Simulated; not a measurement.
AlLiBH₃O: single-point calculation

The run: single-point calculation of AlLiBH₃O. Method and program: RKS r2SCAN-D4/def2-TZVPP.

The geometry comes from this level: PBE0-D4/def2-TZVP.

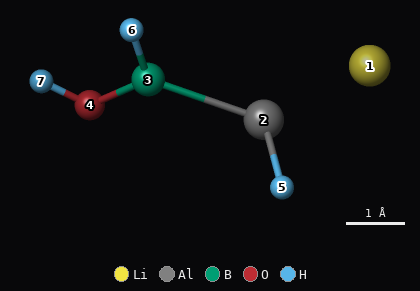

**Figure 1.** The structure as given in the input (ball-and-stick view, seen at a tilt; atoms are numbered from 1 in the order of the input). Sticks mark near contacts.

Input
```yaml
crystal:
  periodic: [false, false, false]
  atoms:
    - {symbol: Li, position_ang: [-3.258368, -0.805238, 1.226658]}
    - {symbol: Al, position_ang: [-1.263153, 0.506980, 0.082229]}
    - {symbol: B, position_ang: [0.813934, -0.039831, 0.058827]}
    - {symbol: O, position_ang: [1.331556, -0.882472, -0.883307]}
    - {symbol: H, position_ang: [-1.481618, 1.939399, -0.644821]}
    - {symbol: H, position_ang: [1.589137, 0.340614, 0.920044]}
    - {symbol: H, position_ang: [2.268511, -1.059452, -0.759629]}
basis:
  gaussian: {orbitals: def2-TZVPP}
hamiltonian: {xc: r2scan, dispersion: d4}
```

Hardware: 2 threads of Arm Neoverse V2, 23 GiB of memory available, shared host.

Command:
```bash
dft run in.yaml --threads 2 --pin off --events-out ev --progress --plain --max-ram 4352MiB
```

Output
```
Functional definition: r2SCAN
  name "r2SCAN"
  cite "Furness, Kaplan, Ning, Perdew & Sun, J. Phys. Chem. Lett. 11, 8208 (2020) doi:10.1021/acs.jpclett.0c02405"
  cite "Furness, Kaplan, Ning, Perdew & Sun, J. Phys. Chem. Lett. 11, 9248 (2020) doi:10.1021/acs.jpclett.0c03077"
  parent r2scan
  parameter k0 = 0.174
  parameter k1 = 0.065
  parameter a1 = 4.9479
  exchange = r2scan_x(k0 = k0, k1 = k1, a1 = a1)
  correlation = r2scan_c
911 factors; their error is unknown
mean field evaluation 1: about -9564.4860 eV, gradient 5.8e1 eV
mean field evaluation 2: about -9378.4970 eV, gradient 1.9e2 eV
mean field evaluation 4: about -9571.6737 eV, gradient 1.2e1 eV
mean field evaluation 8: about -9572.2389 eV, gradient 1.9e-1 eV
mean field evaluation 16: about -9572.2309 eV, gradient 6.1e-4 eV
mean field -9572.23089253 eV, -351.7729970094 hartree, gradient 1.2e-5 eV, S^2 0.000000; 0 other end points of the search recorded, 0 dependent functions left out
reference -9572.23091074 eV, -351.7729976786 hartree; 16, 16 occupied and 149, 149 virtual orbitals, 911 factors
Total energy: -9572.25401035 eV, -351.7738465734 hartree
```

Key numbers

| quantity | value |
| --- | --- |
| outcome | converged |
| total energy | −9572.2540 eV |
| mean-field energy | −9572.2309 eV |
| dispersion energy | −0.0231 eV |
| SCF solution under orbital rotations | stable |
| wall time | 3.1 s (CPU time 5.7 s) |
| peak memory | 0.18 GiB |
